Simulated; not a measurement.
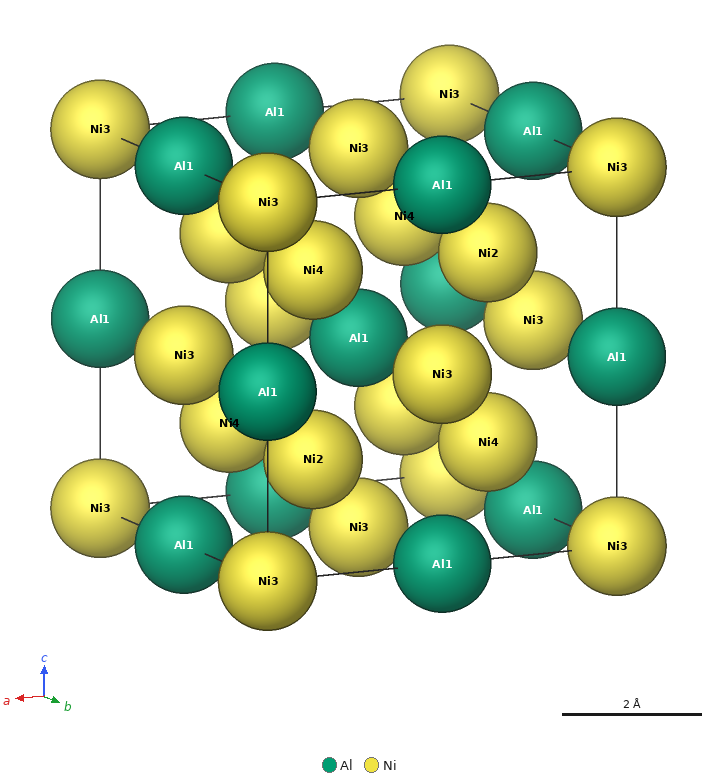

The structure (spheres-only view of the cell 4 times as large as that of the calculation, set on its symmetry axes, seen at an oblique angle; atoms are numbered from 1 in the order of the input). An atom can appear more than once, as a periodic image.

## Single-point calculation of AlNi3 (part 1 of 3)

The run: single-point calculation of AlNi3 (Fm-3m, 4 atoms in the cell). Method and program: DFT r2SCAN, scalar-relativistic, plane waves, PAW, spin-polarised.

The structure derives from a Materials Project entry. Figures and captions count atoms from 1; the log counts them from 0 in places.

The input:
```yaml
crystal:
  lattice:
    - [0.0, 2.8018887551, 2.8018887551]
    - [2.8018887551, 0.0, 2.8018887551]
    - [2.8018887551, 2.8018887551, 0.0]
  atoms:
    - { symbol: Al, position: [0.5, 0.5, 0.5] }
    - { symbol: Ni, position: [0.25, 0.25, 0.25], spin: 2.0 }
    - { symbol: Ni, position: [0.0, 0.0, 0.0], spin: 2.0 }
    - { symbol: Ni, position: [0.75, 0.75, 0.75], spin: 2.0 }
basis:
  ecutwfc: 500
kpoints:
  mp_grid: { grid: [6, 6, 6] }
hamiltonian:
  xc: r2scan
scf:
  occupations: { method: gaussian, width: 0.1 }
  lower_state_search: "off"
output:
  forces: true
  stress: true
  eigenvalues: true
  populations: true
magnetization:
  spin_polarized: true
```

Run as:
```bash
dft run input.yaml --threads 2 --pin off --max-ram 5120MiB --backend cpu --events-out ev --progress --plain --runs-dir out
```

The program's output:
```
Engine: dft, x86_64-unknown-linux-gnu
Pseudopotentials: kind: paw
Pseudopotential: Al, paw, valence charge 3, recommended cutoff 500 eV (meta_gga), Al.paw
Pseudopotential: Ni, paw, valence charge 18, recommended cutoff 500 eV (meta_gga), Ni.paw
Functional definition: r2SCAN
  parameter k0 = 0.174
  parameter k1 = 0.065
  parameter a1 = 4.9479
  exchange = r2scan_x(k0 = k0, k1 = k1, a1 = a1)
  correlation = r2scan_c
Crystal: 4 atoms, lattice volume = 43.993 Å³
Basis set: ecut = 500 eV, 1139 PW (Γ), exchange–correlation on 120×120×120 points (64 copies of the dense FFT grid, shifted against one another)
Bands: 38, of which v1, the nominal top of the filled ones, is band 29 counted from 1 (28 counted from 0)
Symmetry: 48 space group operations
Space group: Fm-3m (ITA 225), of the structure as read, at distance tolerance 3.5e-5 Å
Magnetic group: BNS 225.116 (UNI 1618), of the structure as read, at distance tolerance 3.5e-5 Å
k-points: 16 of 216
Non-local potential: Al, projectors of the file, l = 0: 2, l = 1: 2, l = 2: 1
Non-local potential: Ni, projectors of the file, l = 0: 3, l = 1: 2, l = 2: 3, l = 3: 1
PAW form: soft (Blöchl's): semilocal exchange-correlation on the pseudo side does not see the compensation charge
PAW frozen core: Al, regenerated for the run's functional (the file was generated under x = pbe(κ = 0.804, μ = 0.2195149727645171), c = pbe(β = 0.06672455060314922))
PAW frozen core: Ni, regenerated for the run's functional (the file was generated under x = pbe(κ = 0.804, μ = 0.2195149727645171), c = pbe(β = 0.06672455060314922))
PAW one-centre angular grid: Al, 302 points (default); XC on 160 Gauss nodes
PAW one-centre angular grid: Ni, 590 points (default); XC on 160 Gauss nodes
Initial density: superposition of atomic densities (chi_scale 0.1, normalization cell)
Starting moments: Σ|m| = 6 μB on 3 of 4 sites
Initial wavefunctions: pseudopotential atomic-orbital guess
Functional: x = r2scan, c = r2scan; τ floored in thin density (d = 2e-4 eV/Å³)
iter 1 solved again at ethr=2.85e-3 eV; its pass at ethr=3.10e-3 eV (dr2=1.62e0 eV) is discarded
```
